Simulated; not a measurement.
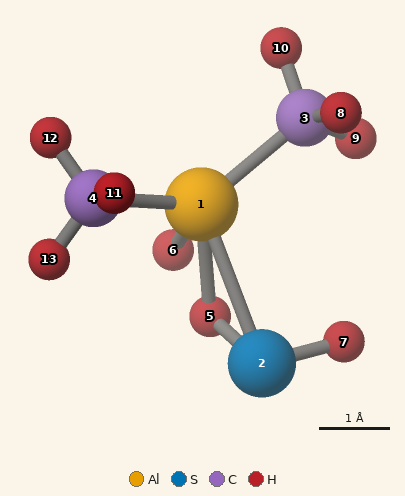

The input geometry (ball-and-stick view, seen at a tilt; atoms are numbered from 1 in the order of the input). Sticks mark near contacts.

**Molecular dynamics of C$_{2}$H$_{9}$AlS (part 1 of 4)**

System: C$_{2}$H$_{9}$AlS.
Method: RKS PBE0-D4/def2-SVP.

Figures and captions count atoms from 1; the log counts them from 0 in places.

**Output**
```
Functional definition: PBE0
  name "PBE0"
  cite "Adamo & Barone, J. Chem. Phys. 110, 6158 (1999) doi:10.1063/1.478522"
  cite "Perdew, Burke & Ernzerhof, Phys. Rev. Lett. 77, 3865 (1996) doi:10.1103/PhysRevLett.77.3865"
  parent pbe
  parameter a = 0.25
  parameter kappa = 0.804
  parameter beta = 0.06672455060314922
  exchange = (1 - a)*pbe_x(kappa = kappa, mu = beta*pi^2/3) + a*exact_x
  correlation = pbe_c(beta = beta)
1162 factors; integrals over basis functions are off by at most 2.7e-4 eV
mean field evaluation 1: about -19627.3577 eV, gradient 6.0e1 eV
mean field evaluation 2: about -19624.0469 eV, gradient 6.6e1 eV
mean field evaluation 4: about -19636.3875 eV, gradient 1.8e0 eV
mean field evaluation 8: about -19636.4067 eV, gradient 8.2e-2 eV
mean field evaluation 16: about -19636.4068 eV, gradient 6.1e-5 eV
mean field -19636.40675807 eV, -721.6246383247 hartree, gradient 6.1e-5 eV, S^2 0.000000; 0 other end points of the search recorded, 0 dependent functions left out
the calculation of the forces begins
reference -19636.40678744 eV, -721.6246394038 hartree; 25, 25 occupied and 84, 84 virtual orbitals, 1162 factors
md step     0: t =     0.00 fs  T =   923.1 K  F+E_penalty+E_count = -19636.62420865 eV  E_kin = 1.551120 eV  (24 SCF iters)
these checks for a lower state are left out or cut short: starts, cluster_reference, orbital_swaps, neighbouring_geometries, increment
1162 factors; integrals over basis functions are off by at most 2.7e-4 eV
mean field -19636.39783310 eV, -721.6243103379 hartree, gradient 9.0e-5 eV, S^2 0.000000; 0 other end points of the search recorded, 0 dependent functions left out
the calculation of the forces begins
reference -19636.39786242 eV, -721.6243114153 hartree; 25, 25 occupied and 84, 84 virtual orbitals, 1162 factors
md step     1: t =     0.25 fs  T =   882.2 K  F+E_penalty+E_count = -19636.61529045 eV  E_kin = 1.482413 eV  (25 SCF iters)
[... from here on the SCF iterations and repeated set-up lines of each step are left out, up to the last step ...]
md step     2: t =     0.50 fs  T =   858.4 K  F+E_penalty+E_count = -19636.58614580 eV  E_kin = 1.442402 eV  (25 SCF iters)
md step     3: t =     0.75 fs  T =   793.2 K  F+E_penalty+E_count = -19636.54156599 eV  E_kin = 1.332829 eV  (25 SCF iters)
md step     4: t =     1.00 fs  T =   779.2 K  F+E_penalty+E_count = -19636.48456924 eV  E_kin = 1.309426 eV  (25 SCF iters)
md step     5: t =     1.25 fs  T =   703.2 K  F+E_penalty+E_count = -19636.41887279 eV  E_kin = 1.181696 eV  (25 SCF iters)
md step     6: t =     1.50 fs  T =   640.5 K  F+E_penalty+E_count = -19636.35032717 eV  E_kin = 1.076321 eV  (25 SCF iters)
md step     7: t =     1.75 fs  T =   574.6 K  F+E_penalty+E_count = -19636.27766630 eV  E_kin = 0.965481 eV  (25 SCF iters)
md step     8: t =     2.00 fs  T =   498.3 K  F+E_penalty+E_count = -19636.20310496 eV  E_kin = 0.837348 eV  (25 SCF iters)
md step     9: t =     2.25 fs  T =   469.0 K  F+E_penalty+E_count = -19636.13243299 eV  E_kin = 0.788023 eV  (25 SCF iters)
md step    10: t =     2.50 fs  T =   400.3 K  F+E_penalty+E_count = -19636.06817302 eV  E_kin = 0.672648 eV  (23 SCF iters)
md step    11: t =     2.75 fs  T =   366.0 K  F+E_penalty+E_count = -19636.01400595 eV  E_kin = 0.614950 eV  (23 SCF iters)
md step    12: t =     3.00 fs  T =   375.1 K  F+E_penalty+E_count = -19635.96843117 eV  E_kin = 0.630329 eV  (23 SCF iters)
md step    13: t =     3.25 fs  T =   423.7 K  F+E_penalty+E_count = -19635.92932344 eV  E_kin = 0.711941 eV  (23 SCF iters)
md step    14: t =     3.50 fs  T =   415.1 K  F+E_penalty+E_count = -19635.89278370 eV  E_kin = 0.697592 eV  (25 SCF iters)
md step    15: t =     3.75 fs  T =   402.2 K  F+E_penalty+E_count = -19635.85678509 eV  E_kin = 0.675891 eV  (25 SCF iters)
md step    16: t =     4.00 fs  T =   388.1 K  F+E_penalty+E_count = -19635.82129889 eV  E_kin = 0.652165 eV  (23 SCF iters)
md step    17: t =     4.25 fs  T =   324.1 K  F+E_penalty+E_count = -19635.78691705 eV  E_kin = 0.544592 eV  (23 SCF iters)
md step    18: t =     4.50 fs  T =   302.8 K  F+E_penalty+E_count = -19635.75454737 eV  E_kin = 0.508860 eV  (23 SCF iters)
md step    19: t =     4.75 fs  T =   300.3 K  F+E_penalty+E_count = -19635.72525631 eV  E_kin = 0.504599 eV  (26 SCF iters)
md step    20: t =     5.00 fs  T =   292.3 K  F+E_penalty+E_count = -19635.70496524 eV  E_kin = 0.491241 eV  (23 SCF iters)
md step    21: t =     5.25 fs  T =   308.8 K  F+E_penalty+E_count = -19635.69462428 eV  E_kin = 0.518836 eV  (23 SCF iters)
md step    22: t =     5.50 fs  T =   304.9 K  F+E_penalty+E_count = -19635.69326353 eV  E_kin = 0.512385 eV  (23 SCF iters)
md step    23: t =     5.75 fs  T =   380.7 K  F+E_penalty+E_count = -19635.69844197 eV  E_kin = 0.639741 eV  (23 SCF iters)
md step    24: t =     6.00 fs  T =   437.8 K  F+E_penalty+E_count = -19635.70813265 eV  E_kin = 0.735699 eV  (23 SCF iters)
md step    25: t =     6.25 fs  T =   440.7 K  F+E_penalty+E_count = -19635.72423063 eV  E_kin = 0.740586 eV  (28 SCF iters)
md step    26: t =     6.50 fs  T =   413.9 K  F+E_penalty+E_count = -19635.74253287 eV  E_kin = 0.695590 eV  (29 SCF iters)
md step    27: t =     6.75 fs  T =   397.7 K  F+E_penalty+E_count = -19635.75683556 eV  E_kin = 0.668268 eV  (24 SCF iters)
md step    28: t =     7.00 fs  T =   373.2 K  F+E_penalty+E_count = -19635.76995513 eV  E_kin = 0.627067 eV  (29 SCF iters)
md step    29: t =     7.25 fs  T =   431.9 K  F+E_penalty+E_count = -19635.78728374 eV  E_kin = 0.725782 eV  (24 SCF iters)
md step    30: t =     7.50 fs  T =   485.9 K  F+E_penalty+E_count = -19635.80292596 eV  E_kin = 0.816421 eV  (24 SCF iters)
md step    31: t =     7.75 fs  T =   479.0 K  F+E_penalty+E_count = -19635.81134814 eV  E_kin = 0.804889 eV  (24 SCF iters)
md step    32: t =     8.00 fs  T =   507.3 K  F+E_penalty+E_count = -19635.81718184 eV  E_kin = 0.852418 eV  (24 SCF iters)
md step    33: t =     8.25 fs  T =   532.0 K  F+E_penalty+E_count = -19635.82804599 eV  E_kin = 0.893896 eV  (24 SCF iters)
md step    34: t =     8.50 fs  T =   526.1 K  F+E_penalty+E_count = -19635.84857836 eV  E_kin = 0.883993 eV  (23 SCF iters)
md step    35: t =     8.75 fs  T =   532.1 K  F+E_penalty+E_count = -19635.87389877 eV  E_kin = 0.894141 eV  (23 SCF iters)
md step    36: t =     9.00 fs  T =   617.8 K  F+E_penalty+E_count = -19635.90704890 eV  E_kin = 1.038218 eV  (24 SCF iters)
md step    37: t =     9.25 fs  T =   670.6 K  F+E_penalty+E_count = -19635.95304836 eV  E_kin = 1.126876 eV  (29 SCF iters)
md step    38: t =     9.50 fs  T =   666.0 K  F+E_penalty+E_count = -19635.99934869 eV  E_kin = 1.119159 eV  (28 SCF iters)
md step    39: t =     9.75 fs  T =   659.6 K  F+E_penalty+E_count = -19636.04127919 eV  E_kin = 1.108343 eV  (28 SCF iters)
md step    40: t =    10.00 fs  T =   697.6 K  F+E_penalty+E_count = -19636.08216371 eV  E_kin = 1.172199 eV  (27 SCF iters)
md step    41: t =    10.25 fs  T =   669.2 K  F+E_penalty+E_count = -19636.11997723 eV  E_kin = 1.124432 eV  (28 SCF iters)
md step    42: t =    10.50 fs  T =   702.3 K  F+E_penalty+E_count = -19636.15702869 eV  E_kin = 1.180141 eV  (28 SCF iters)
md step    43: t =    10.75 fs  T =   715.6 K  F+E_penalty+E_count = -19636.19185221 eV  E_kin = 1.202548 eV  (28 SCF iters)
md step    44: t =    11.00 fs  T =   720.0 K  F+E_penalty+E_count = -19636.21940430 eV  E_kin = 1.209957 eV  (28 SCF iters)
md step    45: t =    11.25 fs  T =   661.4 K  F+E_penalty+E_count = -19636.23664290 eV  E_kin = 1.111482 eV  (28 SCF iters)
md step    46: t =    11.50 fs  T =   731.6 K  F+E_penalty+E_count = -19636.24677724 eV  E_kin = 1.229372 eV  (28 SCF iters)
md step    47: t =    11.75 fs  T =   665.1 K  F+E_penalty+E_count = -19636.25190247 eV  E_kin = 1.117640 eV  (28 SCF iters)
md step    48: t =    12.00 fs  T =   692.8 K  F+E_penalty+E_count = -19636.25421522 eV  E_kin = 1.164225 eV  (28 SCF iters)
md step    49: t =    12.25 fs  T =   684.2 K  F+E_penalty+E_count = -19636.25502729 eV  E_kin = 1.149687 eV  (28 SCF iters)
md step    50: t =    12.50 fs  T =   772.6 K  F+E_penalty+E_count = -19636.25330282 eV  E_kin = 1.298281 eV  (28 SCF iters)
md step    51: t =    12.75 fs  T =   711.1 K  F+E_penalty+E_count = -19636.24988527 eV  E_kin = 1.194849 eV  (28 SCF iters)
md step    52: t =    13.00 fs  T =   713.4 K  F+E_penalty+E_count = -19636.24426279 eV  E_kin = 1.198750 eV  (28 SCF iters)
md step    53: t =    13.25 fs  T =   714.7 K  F+E_penalty+E_count = -19636.23133470 eV  E_kin = 1.200930 eV  (28 SCF iters)
md step    54: t =    13.50 fs  T =   713.3 K  F+E_penalty+E_count = -19636.20766094 eV  E_kin = 1.198595 eV  (28 SCF iters)
md step    55: t =    13.75 fs  T =   663.4 K  F+E_penalty+E_count = -19636.17968716 eV  E_kin = 1.114747 eV  (28 SCF iters)
md step    56: t =    14.00 fs  T =   705.9 K  F+E_penalty+E_count = -19636.14846910 eV  E_kin = 1.186177 eV  (29 SCF iters)
md step    57: t =    14.25 fs  T =   675.6 K  F+E_penalty+E_count = -19636.11137203 eV  E_kin = 1.135270 eV  (29 SCF iters)
md step    58: t =    14.50 fs  T =   619.7 K  F+E_penalty+E_count = -19636.06787787 eV  E_kin = 1.041352 eV  (29 SCF iters)
md step    59: t =    14.75 fs  T =   673.6 K  F+E_penalty+E_count = -19636.01744690 eV  E_kin = 1.131928 eV  (29 SCF iters)
md step    60: t =    15.00 fs  T =   655.0 K  F+E_penalty+E_count = -19635.96596484 eV  E_kin = 1.100679 eV  (27 SCF iters)
md step    61: t =    15.25 fs  T =   646.8 K  F+E_penalty+E_count = -19635.91466806 eV  E_kin = 1.086949 eV  (25 SCF iters)
md step    62: t =    15.50 fs  T =   574.7 K  F+E_penalty+E_count = -19635.86332859 eV  E_kin = 0.965713 eV  (26 SCF iters)
md step    63: t =    15.75 fs  T =   569.1 K  F+E_penalty+E_count = -19635.81697175 eV  E_kin = 0.956345 eV  (23 SCF iters)
md step    64: t =    16.00 fs  T =   525.2 K  F+E_penalty+E_count = -19635.78218255 eV  E_kin = 0.882536 eV  (23 SCF iters)
md step    65: t =    16.25 fs  T =   537.5 K  F+E_penalty+E_count = -19635.75493466 eV  E_kin = 0.903146 eV  (24 SCF iters)
md step    66: t =    16.50 fs  T =   534.8 K  F+E_penalty+E_count = -19635.73098702 eV  E_kin = 0.898730 eV  (23 SCF iters)
md step    67: t =    16.75 fs  T =   525.7 K  F+E_penalty+E_count = -19635.71530446 eV  E_kin = 0.883377 eV  (23 SCF iters)
md step    68: t =    17.00 fs  T =   470.9 K  F+E_penalty+E_count = -19635.71129818 eV  E_kin = 0.791215 eV  (22 SCF iters)
md step    69: t =    17.25 fs  T =   407.6 K  F+E_penalty+E_count = -19635.72008717 eV  E_kin = 0.684962 eV  (23 SCF iters)
md step    70: t =    17.50 fs  T =   424.7 K  F+E_penalty+E_count = -19635.74780768 eV  E_kin = 0.713688 eV  (23 SCF iters)
md step    71: t =    17.75 fs  T =   462.6 K  F+E_penalty+E_count = -19635.79402204 eV  E_kin = 0.777359 eV  (23 SCF iters)
md step    72: t =    18.00 fs  T =   445.9 K  F+E_penalty+E_count = -19635.84504674 eV  E_kin = 0.749225 eV  (24 SCF iters)
md step    73: t =    18.25 fs  T =   481.2 K  F+E_penalty+E_count = -19635.89836615 eV  E_kin = 0.808540 eV  (25 SCF iters)
md step    74: t =    18.50 fs  T =   594.2 K  F+E_penalty+E_count = -19635.96138415 eV  E_kin = 0.998435 eV  (25 SCF iters)
md step    75: t =    18.75 fs  T =   665.5 K  F+E_penalty+E_count = -19636.02818667 eV  E_kin = 1.118344 eV  (25 SCF iters)
md step    76: t =    19.00 fs  T =   669.2 K  F+E_penalty+E_count = -19636.09268638 eV  E_kin = 1.124495 eV  (25 SCF iters)
md step    77: t =    19.25 fs  T =   787.4 K  F+E_penalty+E_count = -19636.15591855 eV  E_kin = 1.323116 eV  (25 SCF iters)
md step    78: t =    19.50 fs  T =   849.3 K  F+E_penalty+E_count = -19636.21220647 eV  E_kin = 1.427135 eV  (25 SCF iters)
md step    79: t =    19.75 fs  T =   854.6 K  F+E_penalty+E_count = -19636.25681250 eV  E_kin = 1.436049 eV  (25 SCF iters)
these checks for a lower state are left out or cut short: starts, cluster_reference, orbital_swaps, neighbouring_geometries, increment
1162 factors; integrals over basis functions are off by at most 3.3e-4 eV
mean field -19636.07216872 eV, -721.6123423927 hartree, gradient 8.5e-5 eV, S^2 0.000000; 0 other end points of the search recorded, 0 dependent functions left out
the calculation of the forces begins
reference -19636.07219851 eV, -721.6123434876 hartree; 25, 25 occupied and 84, 84 virtual orbitals, 1162 factors
1162 factors; integrals over basis functions are off by at most 3.3e-4 eV
mean field -19636.07216872 eV, -721.6123423927 hartree, gradient 8.5e-5 eV, S^2 0.000000; 1 other end points of the search recorded, 0 dependent functions left out
the calculation of the forces begins
reference -19636.07219851 eV, -721.6123434876 hartree; 25, 25 occupied and 84, 84 virtual orbitals, 1162 factors
md step    80: t =    20.00 fs  T =   875.9 K  F+E_penalty+E_count = -19636.28972550 eV  E_kin = 1.471817 eV  (27 SCF iters)
```

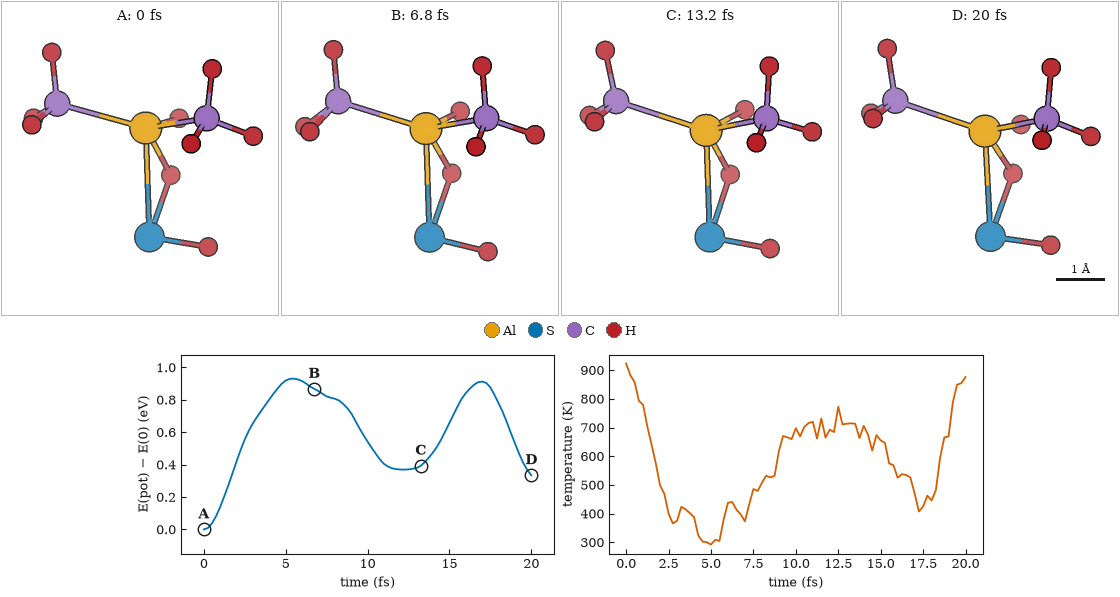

Frames of the molecular dynamics (ball-and-stick, seen at a tilt) above the curves, on which the letters mark them. The trajectory kept here has 81 frames over 20 fs. The temperature starts at 923 K, ranges from 292 to 923 K and averages 645 K over the second half. The potential energy ends 0.334 eV above its first value. After an unweighted best fit of the last frame on the first, the root-mean-square displacement is 0.12 Å, and H8 has moved furthest (0.19 Å).

```
Total energy: -19636.28975529 eV, -721.6203385518 hartree
Atom 0 at    -0.076180    -0.176515    -0.061477 Å, force     0.828964    -1.123806    -0.440994 eV/Å
Atom 1 at     1.745682     1.131690    -0.959372 Å, force     0.478176     0.976780     0.548118 eV/Å
Atom 2 at    -1.386599     0.943772     0.776732 Å, force    -0.741639    -0.319074    -1.772790 eV/Å
Atom 3 at     0.629159    -1.981420     0.486761 Å, force    -0.508924    -0.439792    -0.143058 eV/Å
Atom 4 at     0.594430     0.409439    -1.780101 Å, force    -0.611754    -0.439785    -0.185749 eV/Å
Atom 5 at    -0.286548    -0.162373    -1.874925 Å, force    -0.338498    -0.159771     0.278503 eV/Å
Atom 6 at     0.993519     2.282751    -0.955077 Å, force     0.361240    -0.457112     0.001257 eV/Å
Atom 7 at    -1.186946     1.420432     1.696589 Å, force     0.608846     0.720271     1.475264 eV/Å
Atom 8 at    -1.574492     1.731430     0.010362 Å, force    -0.268920    -0.171399     0.384878 eV/Å
Atom 9 at    -2.304734     0.351414     0.918814 Å, force    -0.159694     0.119572    -0.128725 eV/Å
Atom 10 at     0.999495    -1.821737     1.531047 Å, force     0.669487    -0.066199    -0.671725 eV/Å
Atom 11 at    -0.139692    -2.782639     0.705574 Å, force     0.251876     0.715244    -0.629391 eV/Å
Atom 12 at     1.367082    -2.436727    -0.264166 Å, force    -0.569157     0.645071     1.284411 eV/Å
Dipole moment:    -0.196347     0.165175     0.068658 e Å
```

**Trajectory as extended XYZ (Å, eV, eV/Å), 59 of the 81 frames kept, from step=0 to step=80**
```
13
Properties=species:S:1:pos:R:3:forces:R:3 step=0 time_fs=0.0 energy=-19636.62421 temperature=923.1
Al   -0.1061   -0.1506   -0.1729   -0.0281  -0.0781   0.0453
S     1.7719    1.1961   -1.0242    0.1615  -0.1228   0.0049
C    -1.3194    1.0019    0.8327    0.1776  -0.1351  -0.1461
C     0.6579   -1.8611    0.3717   -0.0965   0.2241  -0.0804
H     0.6059    0.5226   -1.7957   -0.0058  -0.0086  -0.0693
H    -0.4249   -0.1244   -1.8434   -0.0218  -0.0051  -0.0157
H     1.0834    2.3483   -0.9644   -0.0885   0.2106   0.0040
H    -0.8646    1.3176    1.7771    0.1155   0.0813   0.2477
H    -1.5911    1.9032    0.2766   -0.0855   0.2501  -0.1421
H    -2.2490    0.4797    1.0794   -0.2462  -0.1386   0.0623
H     1.1848   -1.7677    1.3266    0.1332   0.0239   0.2445
H    -0.1195   -2.6209    0.5003   -0.1995  -0.1964   0.0322
H     1.3706   -2.2447   -0.3638    0.1840  -0.1052  -0.1875
13
Properties=species:S:1:pos:R:3:forces:R:3 step=1 time_fs=0.2 energy=-19636.61529 temperature=882.2
Al   -0.1064   -0.1504   -0.1736    0.0275  -0.0484   0.0873
S     1.7728    1.1956   -1.0228   -0.0671   0.1794  -0.0234
C    -1.3207    1.0017    0.8311    0.4299  -0.0118   0.1650
C     0.6563   -1.8620    0.3704   -0.0983   0.4757   0.1633
H     0.6059    0.5216   -1.8036    0.0125   0.0174   0.0110
H    -0.4296   -0.1212   -1.8358   -0.0192  -0.0087  -0.0924
H     1.0807    2.3627   -0.9638    0.1033  -0.1298  -0.0151
H    -0.8616    1.3311    1.7822   -0.0542  -0.0650  -0.0750
H    -1.5928    1.9007    0.2731   -0.1209   0.2601  -0.1672
H    -2.2434    0.4709    1.0768   -0.3127  -0.1363   0.1006
H     1.2005   -1.7681    1.3165    0.0009   0.0365   0.3011
H    -0.1234   -2.6141    0.4966   -0.2460  -0.3137   0.0779
H     1.3769   -2.2407   -0.3444    0.3442  -0.2555  -0.5331
13
Properties=species:S:1:pos:R:3:forces:R:3 step=3 time_fs=0.8 energy=-19636.54157 temperature=793.2
Al   -0.1070   -0.1503   -0.1744    0.1393   0.0155   0.1795
S     1.7751    1.1953   -1.0205   -0.3955   0.5605  -0.0959
C    -1.3232    1.0003    0.8283    0.8293   0.2347   0.7342
C     0.6530   -1.8624    0.3681   -0.0058   0.9365   0.6436
H     0.6069    0.5185   -1.8203    0.0532   0.0739   0.1827
H    -0.4384   -0.1151   -1.8177   -0.0231  -0.0170  -0.2759
H     1.0787    2.3851   -0.9653    0.3519  -0.5890  -0.0399
H    -0.8544    1.3583    1.7918   -0.3651  -0.3544  -0.6569
H    -1.5939    1.8953    0.2649   -0.1876   0.2566  -0.1987
H    -2.2355    0.4552    1.0749   -0.3723  -0.0970   0.1513
H     1.2320   -1.7663    1.2991   -0.3207   0.0472   0.3474
H    -0.1314   -2.6000    0.4862   -0.3335  -0.5442   0.1769
H     1.3925   -2.2320   -0.3062    0.6298  -0.5231  -1.1482
13
Properties=species:S:1:pos:R:3:forces:R:3 step=4 time_fs=1.0 energy=-19636.48457 temperature=779.2
Al   -0.1077   -0.1504   -0.1746    0.1949   0.0459   0.2199
S     1.7764    1.1951   -1.0196   -0.5212   0.6758  -0.1350
C    -1.3242    0.9992    0.8274    0.9989   0.4252   0.9673
C     0.6508   -1.8621    0.3668    0.1024   1.1145   0.8809
H     0.6069    0.5177   -1.8286    0.0761   0.1003   0.2686
H    -0.4432   -0.1127   -1.8086   -0.0253  -0.0176  -0.3687
H     1.0793    2.3934   -0.9641    0.4320  -0.7431  -0.0496
H    -0.8493    1.3714    1.7973   -0.5158  -0.4988  -0.9329
H    -1.5947    1.8942    0.2604   -0.2009   0.1899  -0.1700
H    -2.2316    0.4478    1.0759   -0.3975  -0.0750   0.1723
H     1.2473   -1.7649    1.2923   -0.5130   0.0480   0.3186
H    -0.1351   -2.5947    0.4809   -0.3594  -0.6381   0.2193
H     1.4018   -2.2278   -0.2881    0.7288  -0.6270  -1.3907
```

Timing: a run of the calculation behind this (13 atoms in its input) took 1.8 min of wall time on 4 threads of Arm Neoverse V2. Command: `dft run in.yaml --threads 4 --pin off --events-out ev --progress --plain --max-ram 9574MiB`. The host was shared, so the time is rough. The program was a development build.
